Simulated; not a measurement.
## Ta$_{4}$N$_{5}$: single-point calculation

Ta$_{4}$N$_{5}$ (I4/m, 9 atoms in the cell), computed with DFT PBEsol, scalar-relativistic, plane waves, PAW, spin-polarised.

The structure derives from a Materials Project entry. Figures and captions count atoms from 1; the log counts them from 0 in places.

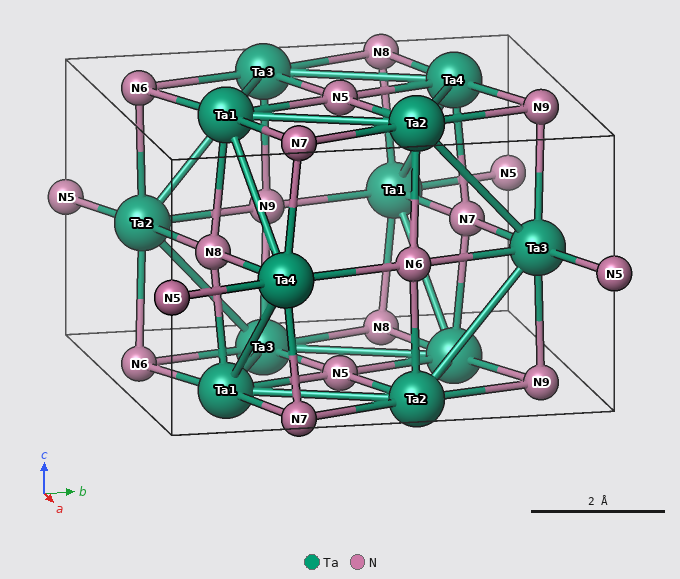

**Figure 1.** The structure as given in the input (ball-and-stick view of the cell 2 times as large as that of the calculation, set on its symmetry axes, seen slightly off an axis; atoms are numbered from 1 in the order of the input). An atom can appear more than once, as a periodic image.

Summary:

- outcome: converged
- space group (tolerance 0.01 Å): I4/m (87)
- electrons treated: 77
- free energy: −41129.6376 eV
- Fermi energy: 17.871 eV
- gap on the k-point mesh: none (metallic)
- net moment of the cell: 0.00 μB
- integrated absolute moment: 0.00 μB
- pressure: −5.10 GPa
- largest force (length of the vector): 0.237 eV/Å
- hardware: 2 threads of AMD EPYC (Zen 5), 32 GiB of memory available, shared host
- wall time: 5.7 s (CPU time 11 s)
- peak memory: 0.59 GiB

Warnings of the run: some starting moments were not kept. Spin–orbit coupling is left out, which matters for Ta. The cell is under a tension of 5.1 GPa at this level, so it is not at its equilibrium volume.

The input:
```yaml
crystal:
  lattice:
    - [-3.4362702628, 3.4362702628, 2.1374763015]
    - [3.4362702628, -3.4362702628, 2.1374763015]
    - [3.4362702628, 3.4362702628, -2.1374763015]
  atoms:
    - { symbol: Ta, position: [0.78282472, 0.60542174, 0.38824646], spin: 1.0 }
    - { symbol: Ta, position: [0.39457826, 0.78282472, 0.17740297], spin: 1.0 }
    - { symbol: Ta, position: [0.60542175, 0.21717528, 0.82259703], spin: 1.0 }
    - { symbol: Ta, position: [0.21717528, 0.39457825, 0.61175354], spin: 1.0 }
    - { symbol: "N", position: [0.5, 0.5, 0.0] }
    - { symbol: "N", position: [0.90846657, 0.30903948, 0.21750605] }
    - { symbol: "N", position: [0.69096052, 0.90846657, 0.59942709] }
    - { symbol: "N", position: [0.30903948, 0.09153343, 0.40057291] }
    - { symbol: "N", position: [0.09153343, 0.69096052, 0.78249395] }
basis:
  ecutwfc: 420
kpoints:
  mp_grid: { grid: [6, 6, 6] }
hamiltonian:
  xc: pbesol
scf:
  occupations: { method: gaussian, width: 0.1 }
  lower_state_search: "off"
output:
  forces: true
  stress: true
  eigenvalues: true
  populations: true
magnetization:
  spin_polarized: true
```

Launched with:
```bash
dft run input.yaml --threads 2 --pin off --max-ram 5120MiB --backend cpu --events-out ev --progress --plain --runs-dir out
```

Log:
```
Engine: dft, x86_64-unknown-linux-gnu
Pseudopotentials: kind: paw
Pseudopotential: Ta, paw, valence charge 13, recommended cutoff 420 eV (normal), Ta.paw
Pseudopotential: N, paw, valence charge 5, recommended cutoff 420 eV (normal), N.paw
Functional definition: PBEsol
  exchange = pbesol_x
  correlation = pbesol_c
Crystal: 9 atoms, lattice volume = 100.957 Å³
Basis set: ecut = 420 eV, 1987 PW (Γ), exchange–correlation on 72×72×72 points (8 copies of the dense FFT grid, shifted against one another)
Bands: 50, of which v1, the nominal top of the filled ones, is band 39 counted from 1 (38 counted from 0)
Symmetry: 8 space group operations
Space group: I4/m (ITA 87), of the structure as read, at distance tolerance 4.7e-5 Å
Magnetic group: BNS 87.75 (UNI 735), of the structure as read, at distance tolerance 4.7e-5 Å
k-points: 36 of 216
Non-local potential: Ta, projectors of the file, l = 0: 3, l = 1: 2, l = 2: 2, l = 3: 1
Non-local potential: N, projectors of the file, l = 0: 2, l = 1: 2, l = 2: 1
PAW form: soft (Blöchl's): semilocal exchange-correlation on the pseudo side does not see the compensation charge
PAW frozen core: Ta, regenerated for the run's functional, and the local potential with it (the file was generated under x = pbe(κ = 0.804, μ = 0.2195149727645171), c = pbe(β = 0.06672455060314922))
PAW frozen core: N, regenerated for the run's functional, and the local potential with it (the file was generated under x = pbe(κ = 0.804, μ = 0.2195149727645171), c = pbe(β = 0.06672455060314922))
PAW one-centre angular grid: Ta, 590 points (default); XC on 64 Gauss nodes
PAW one-centre angular grid: N, 110 points (default); XC on 64 Gauss nodes
Initial density: superposition of atomic densities (chi_scale 0.1, normalization cell, long waves kept (reshape's long-wave potential 0.01 eV rms))
Starting moments: Σ|m| = 4 μB on 4 of 9 sites
Initial wavefunctions: pseudopotential atomic-orbital guess
Functional: x = pbesol(κ = 0.804, μ = 0.12345679012345678), c = pbesol(β = 0.046)
SCF iter   1: F=—  HF=-41130.217749 eV  |F-HF|=—  |Δ(HF+E_count)|=         —  Δρ=5.04e-2 (↑5.04e-2 ↓4.80e-2)  dr2=4.46e0  dr2_m=1.28e0  M=0.316 μB ∫|m|=0.577 μB  β_m=0.30  ethr=3.10e-3  ⟨swp⟩=6.1  Hψ=14171  notcnv=0
preconditioner: auto → Kerker (q_TF=auto, 2.608 Å⁻¹)  [metal: Δε(μ)=0.029 eV  Ē_g=10.402 eV  σ=0.100 eV  W_gap=0.16  n_scr=36 (ndim 8)  ℏωp=24.8 eV  f_vac=0.000  D(μ)=1.87/eV (n_scr^D=16)]
spin=Collinear: Kerker preconditioning applied to the charge; magnetization (m = ρ↑ − ρ↓) channel mixes plain (no charge-response kernel on spin).
SCF iter   2: F=—  HF=-41129.753274 eV  |F-HF|=—  |Δ(HF+E_count)|=   4.64e-1  Δρ=3.41e-2 (↑3.35e-2 ↓3.41e-2)  dr2=1.60e0  dr2_m=6.58e-1  M=0.238 μB ∫|m|=0.463 μB  β_m=0.30  ethr=3.10e-3  ⟨swp⟩=2.4  Hψ=5548  notcnv=0  defer=292
SCF iter   3: F=—  HF=-41129.607872 eV  |F-HF|=—  |Δ(HF+E_count)|=   1.45e-1  Δρ=2.43e-2 (↑2.02e-2 ↓2.43e-2)  dr2=4.42e-1  dr2_m=3.35e-1  M=0.194 μB ∫|m|=0.381 μB  β_m=0.30  ethr=2.08e-3  ⟨swp⟩=2.1  Hψ=5421  notcnv=0  defer=315
SCF iter   4: F=—  HF=-41129.569497 eV  |F-HF|=—  |Δ(HF+E_count)|=   3.84e-2  Δρ=1.40e-2 (↑1.40e-2 ↓1.40e-2)  dr2=5.33e-2  dr2_m=1.73e-1  M=0.160 μB ∫|m|=0.308 μB  β_m=0.30  ethr=5.73e-4  ⟨swp⟩=2.6  Hψ=5983  notcnv=0  defer=298
SCF iter   5: F=—  HF=-41129.598585 eV  |F-HF|=—  |Δ(HF+E_count)|=   2.91e-2  Δρ=1.03e-2 (↑1.01e-2 ↓1.03e-2)  dr2=3.54e-2  dr2_m=9.02e-2  M=0.127 μB ∫|m|=0.247 μB  β_m=0.30  ethr=6.92e-5  ⟨swp⟩=1.5  Hψ=4112  notcnv=0  defer=298
SCF iter   6: F=—  HF=-41129.614314 eV  |F-HF|=—  |Δ(HF+E_count)|=   1.57e-2  Δρ=7.36e-3 (↑7.36e-3 ↓7.07e-3)  dr2=2.96e-3  dr2_m=4.75e-2  M=0.100 μB ∫|m|=0.197 μB  β_m=0.30  ethr=4.60e-5  ⟨swp⟩=2.0  Hψ=4709  notcnv=0  defer=298
SCF iter   7: F=—  HF=-41129.624382 eV  |F-HF|=—  |Δ(HF+E_count)|=   1.01e-2  Δρ=5.33e-3 (↑5.33e-3 ↓5.20e-3)  dr2=1.41e-3  dr2_m=2.52e-2  M=0.078 μB ∫|m|=0.158 μB  β_m=0.30  ethr=3.84e-6  ⟨swp⟩=2.1  Hψ=4528  notcnv=0  defer=298
Mixer restart at iter 7: flushing history
spin-set hold released at iteration 7 (site moments contracting): the magnetisation degrees of freedom join the quasi-Newton model from the next iteration; the mixer history was flushed
SCF iter   8: F=—  HF=-41129.629897 eV  |F-HF|=—  |Δ(HF+E_count)|=   5.51e-3  Δρ=3.89e-3 (↑3.89e-3 ↓3.82e-3)  dr2=9.50e-4  dr2_m=1.35e-2  M=0.061 μB ∫|m|=0.126 μB  β_m=0.65  ethr=1.83e-6  ⟨swp⟩=2.2  Hψ=4435  notcnv=0  defer=298
SCF iter   9: F=—  HF=-41129.637325 eV  |F-HF|=—  |Δ(HF+E_count)|=   7.43e-3  Δρ=3.61e-4 (↑3.61e-4 ↓3.31e-4)  dr2=1.32e-4  dr2_m=9.77e-5  M=0.007 μB ∫|m|=0.023 μB  β_m=0.82  ethr=1.23e-6  ⟨swp⟩=2.9  Hψ=6707  notcnv=0  defer=298
SCF iter  10: F=—  HF=-41129.637509 eV  |F-HF|=—  |Δ(HF+E_count)|=   1.85e-4  Δρ=1.34e-4 (↑1.08e-4 ↓1.34e-4)  dr2=4.70e-5  dr2_m=8.98e-6  M=0.002 μB ∫|m|=0.007 μB  β_m=0.91  ethr=1.72e-7  ⟨swp⟩=2.0  Hψ=4932  notcnv=0  defer=298
SCF iter  11: F=—  HF=-41129.637550 eV  |F-HF|=—  |Δ(HF+E_count)|=   4.03e-5  Δρ=5.18e-5 (↑4.98e-5 ↓5.18e-5)  dr2=1.77e-5  dr2_m=8.84e-8  M=-0.000 μB ∫|m|=0.001 μB  β_m=0.87  ethr=6.11e-8  ⟨swp⟩=2.0  Hψ=5036  notcnv=0  defer=298
SCF iter  12: F=—  HF=-41129.637551 eV  |F-HF|=—  |Δ(HF+E_count)|=   1.65e-6  Δρ=2.94e-5 (↑2.94e-5 ↓2.20e-5)  dr2=4.31e-6  dr2_m=2.22e-7  M=-0.000 μB ∫|m|=0.001 μB  β_m=0.93  ethr=2.29e-8  ⟨swp⟩=2.0  Hψ=4906  notcnv=0  defer=298
SCF iter  13: F=—  HF=-41129.637553 eV  |F-HF|=—  |Δ(HF+E_count)|=   1.88e-6  Δρ=6.41e-6 (↑6.41e-6 ↓5.19e-6)  dr2=2.04e-7  dr2_m=1.56e-8  M=-0.000 μB ∫|m|=0.000 μB  β_m=0.97  ethr=5.59e-9  ⟨swp⟩=2.0  Hψ=4901  notcnv=0  defer=298
iter 14 did not close the SCF: its close was put off for a magnetic moment that had not settled (scf_convergence_deferred on its scf_iter line)
SCF iter  14: F=-41129.637553 eV  HF=-41129.637553 eV  |F-HF|=3.49e-9  |Δ(HF+E_count)|=   7.61e-8  Δρ=1.36e-6 (↑9.04e-7 ↓1.36e-6)  dr2=5.76e-9  dr2_m=2.43e-10  M=0.000 μB ∫|m|=0.000 μB  β_m=0.94  ethr=1.30e-10  ⟨swp⟩=12.5  Hψ=14973  notcnv=0
SCF iter  15: F=-41129.637553 eV  HF=-41129.637553 eV  |F-HF|=7.79e-10  |Δ(HF+E_count)|=  4.66e-10  Δρ=5.79e-7 (↑5.23e-7 ↓5.79e-7)  dr2=1.16e-9  dr2_m=2.12e-11  M=0.000 μB ∫|m|=0.000 μB  ethr=7.49e-12  ⟨swp⟩=1.1  Hψ=8788  notcnv=0
WARN: the starting moments were not kept: the SCF closed with an absolute magnetisation of 9.8e-6 μB, where they sum to 4 μB in size (4 sites). That is at most 0.1 of that sum. Measured as dr2_m measures the in/out step, that magnetisation stands 5.1e-12 eV from none, at or under the dr2_threshold of 1.0e-7 eV: it is no larger than a step whose dr2_m would equal this threshold. The system may hold no moment; this SCF shows only that its start led to no more than that. To try another start: raise the starting moments (crystal.atoms[].spin, magnetization.per_species, magnetization.initial_magnetization, or on a non-collinear deck that types none of these the spinor_matrix: blocks that start its atoms; where the total moment is fixed, keep their sum and leave initial_magnetization as it is; typed ones take the place of any that the run laid by itself, positive ones on a crystal's lanthanoids without a Hubbard term where scf.initial_density.shell_occupations: [] is typed) or, if the notice of its spin-set hold's release reads "site moments contracting" or "site moments show no strong build", lengthen the hold (scf.mixing.spin_hold: { on: { confirm: 4 } }). Each may lead to a state that holds a moment. A second SCF, from the converged charge density, with the starting moments and any scf.initial_density.shell_occupations laid on it anew, would have followed, and was not run: the deck does not ask for one (magnetization.retry_lost_moments is false, the default). To let it run, set magnetization.retry_lost_moments: true and run the deck again, where that key's refused combinations let it; where memory then withholds it, that run's warning says so.
SCF 1 converged in 15 iterations: F = -41129.637553 eV  dr2 = 1.16e-9
  greatest PAW one-centre occupation: 1.000 electrons in one spin orbital (limit 2), on the Ta atom at site 2 (counted from 0), in its partial waves of l = 0
```

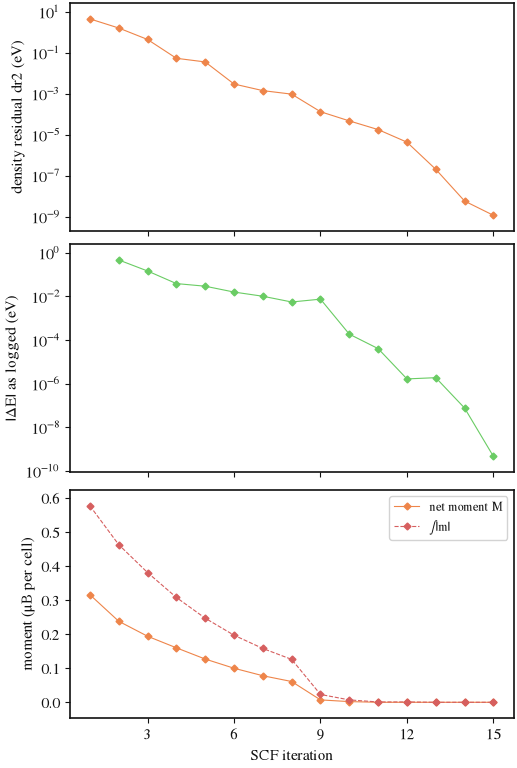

**Figure 2.** Convergence of the self-consistent field: density residual dr2, size of the energy change and magnetic moment against the SCF iteration. The residual falls at every step. The net moment goes from 0.3 to 0.0 μB per cell, and ∫|m| falls to zero.

```
SCF converged after 15 iterations
Magnetization: 0.0000 μB (38.5000 up, 38.5000 down)
Absolute magnetization: 0.0000 μB (∫|ρ↑−ρ↓|, with the PAW one-centre terms)
Spin contamination: 0.0000 ħ² per cell (⟨S²⟩ above its minimum at these occupations)
Per-site moments (μB) at R_I (Å): [(5.822474997232866e-7, 0.855675207006492), (5.822474996973072e-7, 0.8556752070064918), (5.822474996869628e-7, 0.8556752070064921), (5.822474997149087e-7, 0.8556752070064918), (-3.8209368256865004e-8, 0.8556752070064918), (-5.19063428635074e-7, 0.8857109490680667), (-5.190634286144014e-7, 0.8857109490680665), (-5.1906342865277e-7, 0.8857109490680667), (-5.19063428594005e-7, 0.8857109490680665)]
Free energy (F): -41129.637553 eV
Harris-Foulkes:  -41129.637553 eV  (|F-HF|=7.79e-10)
Internal energy: -41129.626324 eV  (E = F + TS)
E sigma→0 (E₀):  -41129.631939 eV
Entropy (-TS):   -0.011229 eV (-1.248 meV/atom)
Fermi energy:    17.870722 eV
--- Per-component energies (eV) ---
  E_band       = -366.324618
  E_kinetic    = 2120.781931
  E_local      = -3261.850272  (includes V_loc(G=0)·N_el)
  E_nonlocal   = 296.178644
  E_hartree    = 1117.956547
  E_xc         = -1168.593887
  E_vxc        = -1199.297964  (∫ρ·V_xc dr)
  E_paw        = -33703.303452  (= ΣΔE_a)
  E_vpaw       = -558.050842  (= ΣTr[D̂ρ^β])
  E_aug_tail   = 0.001096  (compensation charges beyond the density's cutoff)
  E_ewald      = -6531.792010
  E_core_change = 0.995080  (= ΣΔE_core)
  E_smearing   = -0.011229  (= −TS)
  E_closure    = 0.000000  (closes the sum)
  Σ components = -41129.637553   (vs F -41129.637553, Δ=0.00e0)
--- Forces (eV/Å), atoms counted from 1 ---
  atom   1  Ta    -0.10362001     0.21342976    -0.00000000
  atom   2  Ta     0.21342976     0.10362001     0.00000000
  atom   3  Ta    -0.21342976    -0.10362001     0.00000000
  atom   4  Ta     0.10362001    -0.21342976    -0.00000000
  atom   5  N     -0.00000000    -0.00000000     0.00000000
  atom   6  N     -0.01846806    -0.04572537     0.00000000
  atom   7  N     -0.04572537     0.01846806     0.00000000
  atom   8  N      0.04572537    -0.01846806     0.00000000
  atom   9  N      0.01846806     0.04572537     0.00000000
  max |Σ_I F_I| component: 1.39e-17 eV/Å
--- Stress (GPa, compression-positive) ---
       -5.667717       0.000000       0.000000
       -0.000000      -5.667717       0.000000
        0.000000       0.000000      -3.975044
  P = ⅓ Tr σ = -5.1035 GPa (-51.035 kbar)
--- Band table (eV; the first three rows and the last of 72) ---
  k-point 0 ↑: bands = ["-51.2162", "-51.1475", "-51.1417", "-51.1417", "-18.1085", "-18.0889", "-17.9647", "-17.9647", "-17.9528", "-17.9528", "-17.7660", "-17.6363", "-17.6003", "-17.5614", "-17.4339", "-17.4339", "0.2076", "2.0575", "2.0575", "2.4850", "2.6896", "10.6784", "10.6784", "11.1335", "11.2846", "11.6224", "12.2120", "12.2120", "12.3751", "12.4153", "12.9720", "12.9720", "13.5296", "15.2847", "15.3955", "15.3955", "16.5960", "16.5960", "16.9357", "18.4810", "18.9680", "18.9745", "18.9745", "19.3650", "19.3650", "19.6682", "20.3553", "21.3255", "21.8261", "21.9060"]
  k-point 1 ↑: bands = ["-51.2124", "-51.1561", "-51.1415", "-51.1372", "-18.1259", "-18.0598", "-17.9977", "-17.9726", "-17.9542", "-17.9228", "-17.7380", "-17.6166", "-17.6034", "-17.5675", "-17.4738", "-17.4338", "0.3690", "1.9112", "2.0526", "2.4040", "2.7310", "10.4563", "10.5170", "11.3486", "11.4781", "11.6041", "12.1775", "12.4061", "12.5261", "12.7854", "12.9292", "13.1038", "13.3170", "14.6304", "15.0420", "15.2154", "16.3322", "16.5371", "17.2679", "18.1305", "18.8756", "19.0934", "19.1042", "19.4025", "19.9361", "20.0849", "20.7585", "21.6589", "21.7434", "21.8276"]
  k-point 2 ↑: bands = ["-51.2018", "-51.1706", "-51.1409", "-51.1340", "-18.1442", "-18.0621", "-18.0031", "-17.9682", "-17.9570", "-17.8597", "-17.6844", "-17.6135", "-17.6009", "-17.5868", "-17.5571", "-17.4327", "0.7889", "1.6895", "2.0072", "2.1880", "2.7152", "10.3700", "10.4907", "11.4872", "11.4988", "12.1067", "12.2559", "12.4386", "12.4673", "12.8217", "12.9327", "13.1652", "13.4761", "14.0179", "14.6263", "15.0012", "15.5739", "16.3855", "17.4117", "18.2764", "18.8189", "19.0689", "19.4044", "19.6562", "20.5175", "20.5845", "21.2101", "21.4405", "21.6756", "21.7114"]
  k-point 35 ↓: bands = ["-51.1778", "-51.1778", "-51.1512", "-51.1405", "-18.1331", "-18.1258", "-17.9818", "-17.8982", "-17.8982", "-17.7932", "-17.6997", "-17.6997", "-17.6513", "-17.6513", "-17.5390", "-17.4019", "1.5990", "1.7322", "1.7322", "1.8860", "2.4209", "10.5318", "10.5318", "10.9139", "10.9190", "11.9127", "13.0786", "13.0786", "13.1159", "13.1319", "13.1892", "13.1892", "13.1967", "14.0605", "14.4323", "14.4323", "14.7647", "16.0232", "16.2519", "17.4246", "17.4246", "20.3763", "20.6409", "20.6409", "21.1695", "21.1831", "21.1831", "21.3618", "22.0094", "22.0135"]
--- Löwdin populations: 9 sites ---
  site symbol       q [e]    m [muB]
     0     Ta     12.0363     0.0000
     1     Ta     12.0363     0.0000
     2     Ta     12.0363     0.0000
     3     Ta     12.0363     0.0000
     4      N      5.6333    -0.0000
     5      N      5.7246    -0.0000
     6      N      5.7246    -0.0000
     7      N      5.7246    -0.0000
     8      N      5.7246    -0.0000
  spilling = 0.004196 (of n_electrons = 77.000000)
```

File populations.tsv:
```
# site	symbol	l	j	q_up	q_dn
# orbitals = lowdin
# n_electrons = 77.000000
# spilling = 0.004196
0	Ta	0_5S	-	0.976290	0.976290
0	Ta	0_6S	-	0.251792	0.251792
0	Ta	1_5P	-	2.992396	2.992396
0	Ta	2_5D	-	1.797676	1.797674
1	Ta	0_5S	-	0.976290	0.976290
1	Ta	0_6S	-	0.251792	0.251792
1	Ta	1_5P	-	2.992396	2.992396
1	Ta	2_5D	-	1.797676	1.797674
2	Ta	0_5S	-	0.976290	0.976290
2	Ta	0_6S	-	0.251792	0.251792
2	Ta	1_5P	-	2.992396	2.992396
2	Ta	2_5D	-	1.797676	1.797674
3	Ta	0_5S	-	0.976290	0.976290
3	Ta	0_6S	-	0.251792	0.251792
3	Ta	1_5P	-	2.992396	2.992396
3	Ta	2_5D	-	1.797676	1.797674
4	N	0_2S	-	0.746622	0.746622
4	N	1_2P	-	2.070031	2.070031
5	N	0_2S	-	0.750903	0.750903
5	N	1_2P	-	2.111395	2.111395
6	N	0_2S	-	0.750903	0.750903
6	N	1_2P	-	2.111395	2.111395
7	N	0_2S	-	0.750903	0.750903
7	N	1_2P	-	2.111395	2.111395
8	N	0_2S	-	0.750903	0.750903
8	N	1_2P	-	2.111395	2.111395
```

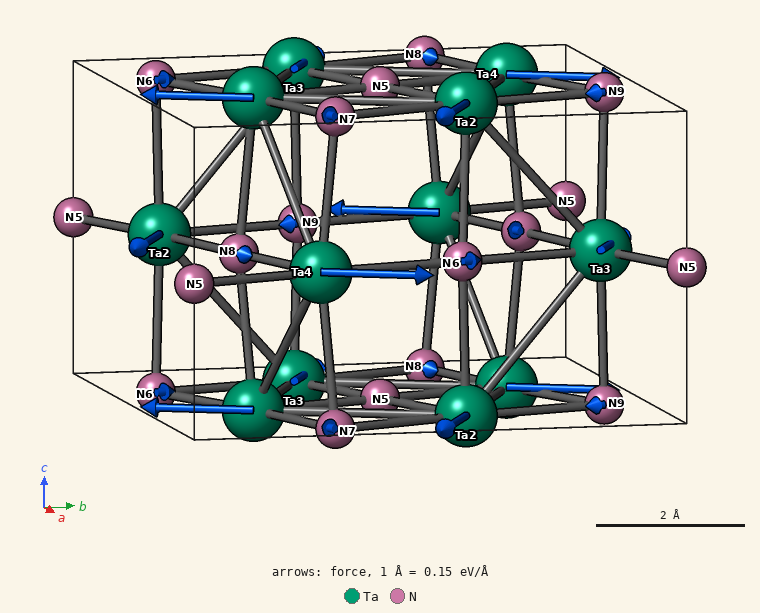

**Figure 3.** Forces on the atoms as blue arrows (ball-and-stick view of the cell 2 times as large as that of the calculation, set on its symmetry axes, seen slightly off an axis; atoms are numbered from 1 in the order of the input). The largest act on all 4 Ta atoms (0.24 eV/Å). The geometry is not a stationary point of this energy.

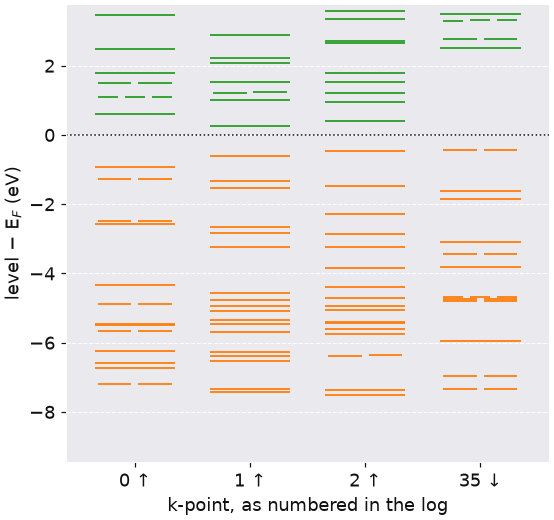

**Figure 4.** Kohn–Sham levels near the Fermi level (dotted) at the few k-points that the log prints; levels within 0.02 eV of each other stand side by side. The system is metallic on the full mesh.
